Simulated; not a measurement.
# Ta2C: a response run at many settings

The task, for Ta2C: test how the response depends on the settings, sound and unsound.

Program: an electronic-structure code. Level of theory: DFT PBEsol, scalar-relativistic, plane waves, PAW. These are calculated values, not measurements.

2 further runs of the same task are left out: 2 set aside as unsound or not needed.

### 1 Starting point

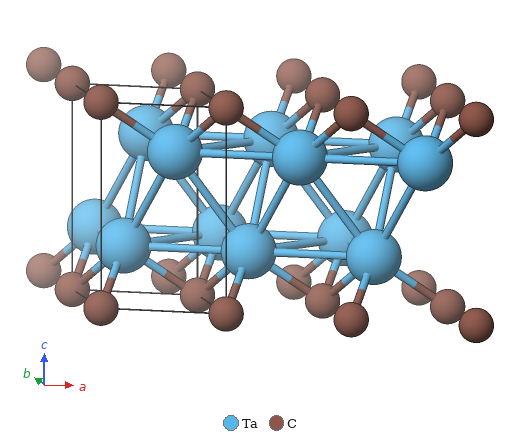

The starting structure, seen slightly off an axis (tantalum blue, carbon brown). 3×2×1 cells are drawn. Atoms on the faces are drawn again on the opposite ones.

Coordinates:

```
Ta C
1.0
     3.09589    0.00000    0.00000
    -1.54794    2.68112    0.00000
     0.00000    0.00000    4.92017
Ta C
2 1
Direct
  0.33333 0.66667 0.25283
  0.66667 0.33333 0.74717
  0.00000 0.00000 0.00000
```

It is the result of an earlier relaxation at this level (volume 13.61 Å³/atom; gap on the mesh: none (metal)).

### 2 The reference run: elastic constants

Input file input.yaml:

```yaml
crystal:
  lattice:
    - [3.0958855142, 0.0, 0.0]
    - [-1.5479427571, 2.6811155025, 0.0]
    - [0.0, 0.0, 4.9201740872]
  atoms:
    - { symbol: Ta, position: [0.3333333333, 0.6666666667, 0.2528276348] }
    - { symbol: Ta, position: [0.6666666667, 0.3333333333, 0.7471723652] }
    - { symbol: C, position: [0.0, 0.0, 0.0] }
basis:
  ecutwfc: 420
kpoints:
  mp_grid: { grid: [18, 18, 8] }
hamiltonian:
  xc: pbesol
scf:
  occupations: { method: fermi_dirac, width: 0.15 }
output:
  forces: true
  stress: true
  eigenvalues: true
elastic:
  mode: relaxed_ion
  stencil: two_point
```

Run with:

```console
$ dft run input.yaml --threads 1 --pin off --max-ram 3072MiB --backend cpu --events-out ev --progress --plain --runs-dir out
```

The log of the run:

```text
Warning: RAYON_NUM_THREADS=1 ignored (pool sized by the plan → 1); use --threads N
band count auto-derived: 21 (N_el = 30.0; filled up to band 15; 19 by the electrons, moments and atoms)
Engine: dft, x86_64-unknown-linux-gnu
Pseudopotentials: kind: paw
Pseudopotential: Ta, paw, valence charge 13, recommended cutoff 420 eV (normal), Ta.paw
Pseudopotential: C, paw, valence charge 4, recommended cutoff 420 eV (normal), C.paw
Functional definition: PBEsol
  exchange = pbesol_x
  correlation = pbesol_c
Crystal: 3 atoms, lattice volume = 40.840 Å³
Basis set: ecut = 420 eV, 785 PW (Γ), exchange–correlation on 48×48×72 points (8 copies of the dense FFT grid, shifted against one another)
Bands: 21, of which v1, the nominal top of the filled ones, is band 15 counted from 1 (14 counted from 0)
Symmetry: 12 space group operations
Space group: P-3m1 (ITA 164), of the structure as read, at distance tolerance 3.4e-5 Å
k-points: 266 of 2592
Non-local potential: Ta, projectors of the file, l = 0: 3, l = 1: 2, l = 2: 2, l = 3: 1
Non-local potential: C, projectors of the file, l = 0: 2, l = 1: 2, l = 2: 1
PAW form: soft (Blöchl's): semilocal exchange-correlation on the pseudo side does not see the compensation charge
PAW frozen core: Ta, regenerated for the run's functional, and the local potential with it (the file was generated under x = pbe(κ = 0.804, μ = 0.2195149727645171), c = pbe(β = 0.06672455060314922))
PAW frozen core: C, regenerated for the run's functional, and the local potential with it (the file was generated under x = pbe(κ = 0.804, μ = 0.2195149727645171), c = pbe(β = 0.06672455060314922))
PAW one-centre angular grid: Ta, 590 points (default); XC on 64 Gauss nodes
PAW one-centre angular grid: C, 110 points (default); XC on 64 Gauss nodes
Initial density: superposition of atomic densities (neutral atoms: chi_scale 0, normalization atom), corrected by the library's trained network
Initial wavefunctions: pseudopotential atomic-orbital guess
Functional: x = pbesol(κ = 0.804, μ = 0.12345679012345678), c = pbesol(β = 0.046)
SCF iter   1: F=—  HF=-19861.705438 eV  |F-HF|=—  |Δ(HF+E_count)|=         —  Δρ=5.30e-3  dr2=7.82e-3  ethr=1.77e-3  ⟨swp⟩=5.0  Hψ=24929  notcnv=0
preconditioner: auto → Kerker (q_TF=auto, 2.592 Å⁻¹)  [metal: Δε(μ)=0.002 eV  Ē_g=8.065 eV  σ=0.150 eV  W_gap=0.00  n_scr=10 (ndim 8)  ℏωp=21.7 eV  f_vac=0.000  D(μ)=0.81/eV (n_scr^D=2)]
SCF iter   2: F=—  HF=-19861.703876 eV  |F-HF|=—  |Δ(HF+E_count)|=   1.56e-3  Δρ=3.21e-3  dr2=3.01e-3  ethr=2.61e-5  ⟨swp⟩=1.1  Hψ=7781  notcnv=0
SCF iter   3: F=—  HF=-19861.703173 eV  |F-HF|=—  |Δ(HF+E_count)|=   7.03e-4  Δρ=3.64e-4  dr2=4.78e-5  ethr=1.00e-5  ⟨swp⟩=2.0  Hψ=6303  notcnv=0
SCF iter   4: F=—  HF=-19861.703157 eV  |F-HF|=—  |Δ(HF+E_count)|=   1.57e-5  Δρ=9.05e-5  dr2=3.04e-6  ethr=1.59e-7  ⟨swp⟩=2.9  Hψ=9144  notcnv=0
SCF iter   5: F=—  HF=-19861.703156 eV  |F-HF|=—  |Δ(HF+E_count)|=   1.34e-6  Δρ=2.27e-5  dr2=2.43e-7  ethr=1.01e-8  ⟨swp⟩=2.0  Hψ=7115  notcnv=0
SCF iter   6: F=—  HF=-19861.703156 eV  |F-HF|=—  |Δ(HF+E_count)|=   6.22e-8  Δρ=8.47e-6  dr2=4.67e-8  ethr=8.11e-10  ⟨swp⟩=2.0  Hψ=7442  notcnv=0
SCF iter   7: F=—  HF=-19861.703156 eV  |F-HF|=—  |Δ(HF+E_count)|=   9.95e-9  Δρ=1.42e-6  dr2=1.93e-9  ethr=1.56e-10  ⟨swp⟩=2.0  Hψ=7275  notcnv=0
SCF iter   8: F=—  HF=-19861.703156 eV  |F-HF|=—  |Δ(HF+E_count)|=  5.06e-10  Δρ=3.22e-7  dr2=4.94e-11  ethr=6.42e-12  ⟨swp⟩=2.0  Hψ=7206  notcnv=0
SCF iter   9: F=—  HF=-19861.703156 eV  |F-HF|=—  |Δ(HF+E_count)|=  1.46e-11  Δρ=5.12e-8  dr2=1.06e-12  ethr=1.65e-13 (applied; sched 1.00e-12)  ⟨swp⟩=2.5  Hψ=9241  notcnv=0
SCF iter  10: F=-19861.703156 eV  HF=-19861.703156 eV  |F-HF|=1.46e-11  |Δ(HF+E_count)|=  1.09e-11  Δρ=8.37e-9  dr2=2.03e-14  ethr=1.00e-12  ⟨swp⟩=5.0  Hψ=19473  notcnv=0
SCF 1 converged in 10 iterations: F = -19861.703156 eV  dr2 = 2.03e-14
relax step   1: F+E_penalty+E_count = -19861.70315552 eV  Δ(F+E_penalty+E_count) = +0.000e0 eV  max|allowed force component| = 1.098e-4 eV/Å  Δτ_max = 0.0000 Å  (10 SCF iters, accepted)
Initial density: handed on by an earlier stage of this run
Initial wavefunctions: pseudopotential atomic-orbital guess (no wavefunctions were taken with the density)
iter 1 solved again at ethr=1.09e-7 eV; its pass at ethr=3.10e-3 eV (dr2=3.26e-5 eV) is discarded
SCF iter   1: F=—  HF=-19861.703160 eV  |F-HF|=—  |Δ(HF+E_count)|=         —  Δρ=3.44e-5  dr2=1.68e-6  ethr=1.09e-7  ⟨swp⟩=3.3  Hψ=38032  notcnv=0
preconditioner: auto → Kerker (q_TF=auto, 2.592 Å⁻¹)  [metal: Δε(μ)=0.007 eV  Ē_g=8.057 eV  σ=0.150 eV  W_gap=0.01  n_scr=10 (ndim 8)  ℏωp=21.7 eV  f_vac=0.000  D(μ)=0.83/eV (n_scr^D=2)]
SCF iter   2: F=—  HF=-19861.703156 eV  |F-HF|=—  |Δ(HF+E_count)|=   4.50e-6  Δρ=1.78e-5  dr2=5.32e-7  ethr=5.60e-9  ⟨swp⟩=1.8  Hψ=6286  notcnv=0
SCF iter   3: F=—  HF=-19861.703156 eV  |F-HF|=—  |Δ(HF+E_count)|=   1.42e-7  Δρ=4.42e-6  dr2=3.65e-8  ethr=1.77e-9  ⟨swp⟩=2.5  Hψ=7979  notcnv=0
SCF iter   4: F=—  HF=-19861.703156 eV  |F-HF|=—  |Δ(HF+E_count)|=   9.06e-9  Δρ=1.48e-6  dr2=1.37e-9  ethr=1.22e-10  ⟨swp⟩=2.0  Hψ=7163  notcnv=0
SCF iter   5: F=—  HF=-19861.703156 eV  |F-HF|=—  |Δ(HF+E_count)|=  4.62e-10  Δρ=2.95e-7  dr2=3.62e-11  ethr=4.57e-12  ⟨swp⟩=2.0  Hψ=7410  notcnv=0
SCF iter   6: F=—  HF=-19861.703156 eV  |F-HF|=—  |Δ(HF+E_count)|=  1.46e-11  Δρ=5.25e-8  dr2=1.26e-12  ethr=1.21e-13 (applied; sched 1.00e-12)  ⟨swp⟩=2.5  Hψ=8587  notcnv=0
SCF iter   7: F=-19861.703156 eV  HF=-19861.703156 eV  |F-HF|=3.64e-12  |Δ(HF+E_count)|=  3.64e-12  Δρ=8.60e-9  dr2=3.22e-14  ethr=1.00e-12  ⟨swp⟩=5.0  Hψ=19287  notcnv=0
SCF 2 converged in 7 iterations: F = -19861.703156 eV  dr2 = 3.22e-14
relax step   2: F+E_penalty+E_count = -19861.70315552 eV  Δ(F+E_penalty+E_count) = +2.037e-10 eV  max|allowed force component| = 1.355e-4 eV/Å  Δτ_max = 0.0000 Å  (7 SCF iters, rejected (line search))
Initial wavefunctions: those handed on with the density
iter 1 solved again at ethr=2.17e-12 eV; its pass at ethr=3.10e-3 eV (dr2=6.50e-10 eV) is discarded
SCF iter   1: F=—  HF=-19861.703160 eV  |F-HF|=—  |Δ(HF+E_count)|=         —  Δρ=8.52e-7  dr2=7.73e-10  ethr=2.17e-12  ⟨swp⟩=2.2  Hψ=29573  notcnv=0
SCF iter   2: F=—  HF=-19861.703156 eV  |F-HF|=—  |Δ(HF+E_count)|=   4.06e-6  Δρ=3.80e-7  dr2=1.99e-10  ethr=2.17e-12  ⟨swp⟩=2.0  Hψ=8904  notcnv=0
SCF iter   3: F=—  HF=-19861.703156 eV  |F-HF|=—  |Δ(HF+E_count)|=  2.55e-11  Δρ=1.27e-7  dr2=2.27e-11  ethr=6.64e-13 (applied; sched 1.00e-12)  ⟨swp⟩=2.0  Hψ=6823  notcnv=0
SCF iter   4: F=—  HF=-19861.703156 eV  |F-HF|=—  |Δ(HF+E_count)|=  3.64e-12  Δρ=2.53e-8  dr2=5.80e-13  ethr=7.55e-14 (applied; sched 1.00e-12)  ⟨swp⟩=2.0  Hψ=7211  notcnv=0
SCF iter   5: F=-19861.703156 eV  HF=-19861.703156 eV  |F-HF|=0.00e0  |Δ(HF+E_count)|=  1.09e-11  Δρ=8.42e-9  dr2=2.45e-14  ethr=1.00e-12  ⟨swp⟩=5.0  Hψ=17692  notcnv=0
SCF 3 converged in 5 iterations: F = -19861.703156 eV  dr2 = 2.45e-14
relax step   3: F+E_penalty+E_count = -19861.70315552 eV  Δ(F+E_penalty+E_count) = -3.856e-10 eV  max|allowed force component| = 1.180e-7 eV/Å  Δτ_max = 0.0000 Å  (5 SCF iters, accepted)
[... from here on, the SCF cycles and remarks between the steps are left out ...]
relax step   1: F+E_penalty+E_count = -19861.70289295 eV  Δ(F+E_penalty+E_count) = +0.000e0 eV  max|allowed force component| = 1.563e-2 eV/Å  Δτ_max = 0.0000 Å  (9 SCF iters, accepted)
relax step   2: F+E_penalty+E_count = -19861.70290075 eV  Δ(F+E_penalty+E_count) = -7.807e-6 eV  max|allowed force component| = 7.398e-4 eV/Å  Δτ_max = 0.0005 Å  (8 SCF iters, accepted)
relax step   3: F+E_penalty+E_count = -19861.70290078 eV  Δ(F+E_penalty+E_count) = -3.050e-8 eV  max|allowed force component| = 4.610e-4 eV/Å  Δτ_max = 0.0000 Å  (5 SCF iters, accepted)
relax step   4: F+E_penalty+E_count = -19861.70290080 eV  Δ(F+E_penalty+E_count) = -1.922e-8 eV  max|allowed force component| = 2.843e-7 eV/Å  Δτ_max = 0.0000 Å  (5 SCF iters, accepted)
relax step   1: F+E_penalty+E_count = -19861.70290176 eV  Δ(F+E_penalty+E_count) = +0.000e0 eV  max|allowed force component| = 1.544e-2 eV/Å  Δτ_max = 0.0000 Å  (9 SCF iters, accepted)
relax step   2: F+E_penalty+E_count = -19861.70290949 eV  Δ(F+E_penalty+E_count) = -7.728e-6 eV  max|allowed force component| = 1.942e-4 eV/Å  Δτ_max = 0.0005 Å  (8 SCF iters, accepted)
relax step   3: F+E_penalty+E_count = -19861.70290949 eV  Δ(F+E_penalty+E_count) = -1.532e-9 eV  max|allowed force component| = 2.119e-7 eV/Å  Δτ_max = 0.0000 Å  (5 SCF iters, accepted)
relax step   1: F+E_penalty+E_count = -19861.70287428 eV  Δ(F+E_penalty+E_count) = +0.000e0 eV  max|allowed force component| = 2.187e-2 eV/Å  Δτ_max = 0.0000 Å  (9 SCF iters, accepted)
relax step   2: F+E_penalty+E_count = -19861.70288931 eV  Δ(F+E_penalty+E_count) = -1.503e-5 eV  max|allowed force component| = 2.500e-4 eV/Å  Δτ_max = 0.0007 Å  (8 SCF iters, accepted)
relax step   3: F+E_penalty+E_count = -19861.70288931 eV  Δ(F+E_penalty+E_count) = -1.972e-9 eV  max|allowed force component| = 1.480e-8 eV/Å  Δτ_max = 0.0000 Å  (5 SCF iters, accepted)
relax step   1: F+E_penalty+E_count = -19861.70287987 eV  Δ(F+E_penalty+E_count) = +0.000e0 eV  max|allowed force component| = 2.193e-2 eV/Å  Δτ_max = 0.0000 Å  (9 SCF iters, accepted)
relax step   2: F+E_penalty+E_count = -19861.70289531 eV  Δ(F+E_penalty+E_count) = -1.544e-5 eV  max|allowed force component| = 4.468e-4 eV/Å  Δτ_max = 0.0007 Å  (8 SCF iters, accepted)
relax step   3: F+E_penalty+E_count = -19861.70289532 eV  Δ(F+E_penalty+E_count) = -6.406e-9 eV  max|allowed force component| = 1.657e-7 eV/Å  Δτ_max = 0.0000 Å  (6 SCF iters, accepted)
relax step   1: F+E_penalty+E_count = -19861.70306277 eV  Δ(F+E_penalty+E_count) = +0.000e0 eV  max|allowed force component| = 1.762e-2 eV/Å  Δτ_max = 0.0000 Å  (8 SCF iters, accepted)
relax step   2: F+E_penalty+E_count = -19861.70307974 eV  Δ(F+E_penalty+E_count) = -1.697e-5 eV  max|allowed force component| = 1.100e-2 eV/Å  Δτ_max = 0.0006 Å  (7 SCF iters, accepted)
relax step   3: F+E_penalty+E_count = -19861.70309058 eV  Δ(F+E_penalty+E_count) = -1.084e-5 eV  max|allowed force component| = 2.381e-5 eV/Å  Δτ_max = 0.0010 Å  (7 SCF iters, accepted)
relax step   1: F+E_penalty+E_count = -19861.70306389 eV  Δ(F+E_penalty+E_count) = +0.000e0 eV  max|allowed force component| = 1.760e-2 eV/Å  Δτ_max = 0.0000 Å  (8 SCF iters, accepted)
relax step   2: F+E_penalty+E_count = -19861.70309200 eV  Δ(F+E_penalty+E_count) = -2.811e-5 eV  max|allowed force component| = 3.523e-4 eV/Å  Δτ_max = 0.0016 Å  (7 SCF iters, accepted)
SCF iter   1: F=—  HF=-19861.703096 eV  |F-HF|=—  |Δ(HF+E_count)|=         —  Δρ=3.79e-6  dr2=6.74e-9  ethr=6.54e-11  ⟨swp⟩=7.9  Hψ=82992  notcnv=0
preconditioner: auto → Kerker (q_TF=auto, 2.592 Å⁻¹)  [metal: Δε(μ)=0.003 eV  Ē_g=8.057 eV  σ=0.150 eV  W_gap=0.01  n_scr=10 (ndim 8)  ℏωp=21.7 eV  f_vac=0.000  D(μ)=0.83/eV (n_scr^D=2)]
SCF iter   2: F=—  HF=-19861.703092 eV  |F-HF|=—  |Δ(HF+E_count)|=   4.06e-6  Δρ=2.00e-6  dr2=1.88e-9  ethr=2.25e-11  ⟨swp⟩=1.0  Hψ=20171  notcnv=0
SCF iter   3: F=—  HF=-19861.703092 eV  |F-HF|=—  |Δ(HF+E_count)|=  4.04e-10  Δρ=3.99e-7  dr2=1.50e-10  ethr=6.26e-12  ⟨swp⟩=2.1  Hψ=17364  notcnv=0
SCF iter   4: F=—  HF=-19861.703092 eV  |F-HF|=—  |Δ(HF+E_count)|=  3.64e-11  Δρ=1.07e-7  dr2=6.84e-12  ethr=5.00e-13 (applied; sched 1.00e-12)  ⟨swp⟩=2.0  Hψ=17350  notcnv=0
SCF iter   5: F=—  HF=-19861.703092 eV  |F-HF|=—  |Δ(HF+E_count)|=  3.64e-12  Δρ=1.79e-8  dr2=1.25e-13  ethr=2.28e-14 (applied; sched 1.00e-12)  ⟨swp⟩=2.0  Hψ=18929  notcnv=0
SCF iter   6: F=-19861.703092 eV  HF=-19861.703092 eV  |F-HF|=7.28e-12  |Δ(HF+E_count)|=  3.64e-12  Δρ=3.92e-9  dr2=1.16e-14  ethr=1.00e-12  ⟨swp⟩=4.0  Hψ=43387  notcnv=0
SCF 28 converged in 6 iterations: F = -19861.703092 eV  dr2 = 1.16e-14
relax step   3: F+E_penalty+E_count = -19861.70309201 eV  Δ(F+E_penalty+E_count) = -9.630e-9 eV  max|allowed force component| = 6.374e-7 eV/Å  Δτ_max = 0.0000 Å  (6 SCF iters, accepted)
iter 1 solved again at ethr=1.00e-12 eV; its pass at ethr=3.10e-3 eV (dr2=2.16e-12 eV) is discarded
SCF iter   1: F=—  HF=-19861.703096 eV  |F-HF|=—  |Δ(HF+E_count)|=         —  Δρ=1.55e-7  dr2=2.29e-12  ethr=1.00e-12  ⟨swp⟩=1.6  Hψ=73526  notcnv=0
preconditioner: auto → Kerker (q_TF=auto, 2.592 Å⁻¹)  [metal: Δε(μ)=0.003 eV  Ē_g=8.057 eV  σ=0.150 eV  W_gap=0.00  n_scr=10 (ndim 8)  ℏωp=21.7 eV  f_vac=0.000  D(μ)=0.83/eV (n_scr^D=2)]
SCF iter   2: F=—  HF=-19861.703092 eV  |F-HF|=—  |Δ(HF+E_count)|=   4.05e-6  Δρ=6.76e-8  dr2=3.89e-13  ethr=7.65e-15 (applied; sched 1.00e-12)  ⟨swp⟩=3.2  Hψ=35056  notcnv=0
SCF iter   3: F=—  HF=-19861.703092 eV  |F-HF|=—  |Δ(HF+E_count)|=    0.00e0  Δρ=4.70e-8  dr2=2.00e-13  ethr=1.00e-12  ⟨swp⟩=4.0  Hψ=41091  notcnv=0
SCF iter   4: F=-19861.703092 eV  HF=-19861.703092 eV  |F-HF|=7.28e-12  |Δ(HF+E_count)|=  3.64e-12  Δρ=2.28e-8  dr2=5.32e-14  ethr=1.00e-12  ⟨swp⟩=2.7  Hψ=43591  notcnv=0
SCF 29 converged in 4 iterations: F = -19861.703092 eV  dr2 = 5.32e-14
SCF converged after 8 iterations
Free energy (F): -19861.703156 eV
Harris-Foulkes:  -19861.703156 eV  (|F-HF|=7.28e-12)
Internal energy: -19861.637382 eV  (E = F + TS)
E sigma→0 (E₀):  -19861.670269 eV
Entropy (-TS):   -0.065774 eV (-21.925 meV/atom)
Fermi energy:    18.569250 eV
--- Per-component energies (eV) ---
  E_band       = -187.464352
  E_kinetic    = 822.554147
  E_local      = -1177.092143  (includes V_loc(G=0)·N_el)
  E_nonlocal   = 60.545349
  E_hartree    = 406.557849
  E_xc         = -483.398560
  E_vxc        = -469.149966  (∫ρ·V_xc dr)
  E_paw        = -16640.428413  (= ΣΔE_a)
  E_vpaw       = -237.437709  (= ΣTr[D̂ρ^β])
  E_aug_tail   = 0.000267  (compensation charges beyond the density's cutoff)
  E_ewald      = -2850.824271
  E_core_change = 0.448393  (= ΣΔE_core)
  E_smearing   = -0.065774  (= −TS)
  E_closure    = 0.000000  (closes the sum)
  Σ components = -19861.703156   (vs F -19861.703156, Δ=0.00e0)
--- Forces (eV/Å), atoms counted from 1 ---
  atom   1  Ta    -0.00000000     0.00000000     0.00000001
  atom   2  Ta     0.00000000    -0.00000000    -0.00000001
  atom   3  C     -0.00000000     0.00000000     0.00000000
  max |Σ_I F_I| component: 7.89e-31 eV/Å
--- Stress (GPa, compression-positive) ---
        0.001867       0.000000       0.000000
        0.000000       0.001867       0.000000
        0.000000       0.000000       0.000116
  P = ⅓ Tr σ = 0.0013 GPa (0.013 kbar)
--- Band table (eV; the first three rows and the last of 266) ---
  k-point 0: bands = ["-49.1416", "-49.0693", "-16.1654", "-15.4487", "-15.4487", "-15.3319", "-15.3319", "-15.2469", "5.5871", "11.7000", "14.9701", "14.9701", "15.5831", "18.5753", "19.0949", "19.0949", "19.7130", "19.7130", "20.9687", "20.9687", "21.4759"]
  k-point 1: bands = ["-49.1389", "-49.0721", "-16.1328", "-15.4444", "-15.4444", "-15.3363", "-15.3363", "-15.2842", "5.6547", "11.5864", "14.9287", "14.9287", "15.6776", "18.3921", "18.9415", "18.9415", "19.8730", "19.8730", "21.2252", "21.2252", "21.7236"]
  k-point 2: bands = ["-49.1311", "-49.0799", "-16.0394", "-15.4320", "-15.4320", "-15.3890", "-15.3489", "-15.3489", "5.8269", "11.3058", "14.8365", "14.8365", "15.9488", "17.9692", "18.6284", "18.6284", "20.3859", "20.3859", "21.7178", "21.7178", "22.2617"]
  k-point 265: bands = ["-49.0624", "-49.0624", "-15.9809", "-15.9809", "-15.8543", "-15.8173", "-15.4085", "-15.4085", "7.5801", "12.8140", "12.8140", "14.4308", "17.0103", "17.4455", "17.4455", "19.8801", "21.0037", "21.0037", "23.7548", "23.7548", "26.1362"]
--- Elastic constants: 3 strain directions × 2 members + reference (group order 12) ---
  dense FFT box of the reference and of every strained cell: 24×24×36
  strains applied: 11, 33, 23; error gains: componentwise 1.00 (the most a stress slope's error grows in a printed constant), spectral 1.41 (1 for all six strains in a standard setting)
  reference relaxed by the batch: 3 steps; max|allowed force component| 1.10e-4 eV/Å at the deck's positions, 1.18e-7 at the last accepted step, 1.42e-8 by the solve of record
  largest displacement 3.5e-6 Å; the constants are those of the deck's cell at these positions:
  atoms:
    - { symbol: Ta, position: [0.3333333333333333, 0.6666666666666666, 0.2528283441207736] }
    - { symbol: Ta, position: [0.6666666666666666, 0.3333333333333333, 0.7471716558792263] }
    - { symbol: C, position: [0.0, 0.0, 0.0] }
  C = ∂σ_k/∂η_j (tension-positive GPa; Voigt order 11 22 33 23 13 12):
       492.408    164.622    150.128    -49.301      0.000      0.000
       164.622    492.408    150.128     49.301      0.000      0.000
       150.126    150.126    517.405     -0.000      0.000      0.000
       -49.307     49.307      0.000    127.349      0.000      0.000
         0.000      0.000      0.000      0.000    127.349    -49.307
         0.000     -0.000      0.000      0.000    -49.301    163.893
  reference stress σ⁰ (GPa):     -0.002     -0.002     -0.000     -0.000     -0.000     -0.000
  C* (energy form; C + prestress term) asymmetry max|C*_kj − C*_jk| = 5.771e-3 GPa — a small one proves nothing (zero by symmetry where the batch's group is 432, −43m or m−3m); a large one is finite-difference/SCF noise where every solve meets its electron count
  moduli (Voigt/Reuss/Hill, GPa): K = 270.22/270.20/270.21   G = 152.87/134.82/143.85   E = 366.51   ν = 0.274
  mechanically stable: yes (min eigenvalue of sym C = 93.04 GPa)
  strain η (Voigt 11):  stress-route row diagonal C_11 = 492.41 GPa, energy-path curvature d²(F+E_count+ΔE)/dδ²/Ω₀ = 492.39 GPa
         δ    σ_11 (GPa)             F (eV)   n_scf  n_hpsi   n_pw
    -2.000e-3      -0.9931      -19861.7029008       4  205027    814   relax 4 steps, max|allowed force component| 2.84e-7 eV/Å
     2.000e-3       0.9766      -19861.7029095       4  207556    818   relax 3 steps, max|allowed force component| 2.12e-7 eV/Å
  strain η (Voigt 33):  stress-route row diagonal C_33 = 517.41 GPa, energy-path curvature d²(F+E_count+ΔE)/dδ²/Ω₀ = 517.40 GPa
         δ    σ_33 (GPa)             F (eV)   n_scf  n_hpsi   n_pw
    -2.000e-3      -1.0417      -19861.7028893       4   78946    818   relax 3 steps, max|allowed force component| 1.48e-8 eV/Å
     2.000e-3       1.0279      -19861.7028953       4   77177    818   relax 3 steps, max|allowed force component| 1.66e-7 eV/Å
  strain η (Voigt 23):  stress-route row diagonal C_44 = 127.35 GPa, energy-path curvature d²(F+E_count+ΔE)/dδ²/Ω₀ = 127.30 GPa
         δ    σ_23 (GPa)             F (eV)   n_scf  n_hpsi   n_pw
    -2.000e-3      -0.2564      -19861.7030906       4  199281    818   relax 3 steps, max|allowed force component| 2.38e-5 eV/Å
     2.000e-3       0.2529      -19861.7030920       4  202926    818   relax 3 steps, max|allowed force component| 6.37e-7 eV/Å
```

Wall time 4.3 min (1 thread of Intel Xeon 6975P-C (Granite Rapids), shared host); peak memory 0.84 GiB.

What follows for a polycrystal (Hill averages; density 15.203 g/cm³):

| quantity | value |
| --- | --- |
| bulk modulus B | 270.2 GPa |
| shear modulus G | 143.8 GPa |
| B/G | 1.88 |
| universal anisotropy index | 0.67 |
| sound speeds v_l, v_t | 5513, 3076 m/s |
| Debye temperature Θ | 427 K |

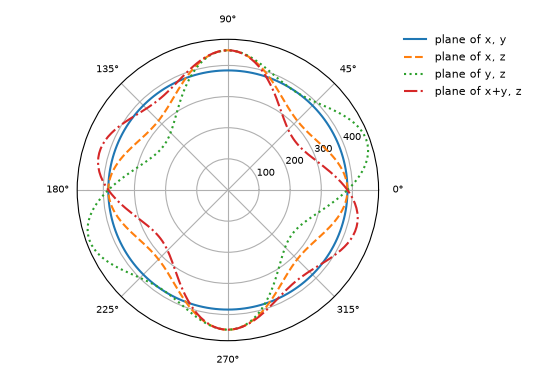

Young's modulus (GPa, as the radius) by direction in planes through the Cartesian axes; the angle runs from the first direction named to the second, and planes that repeat another are left out.

(Part 1 of 2 ends here.)
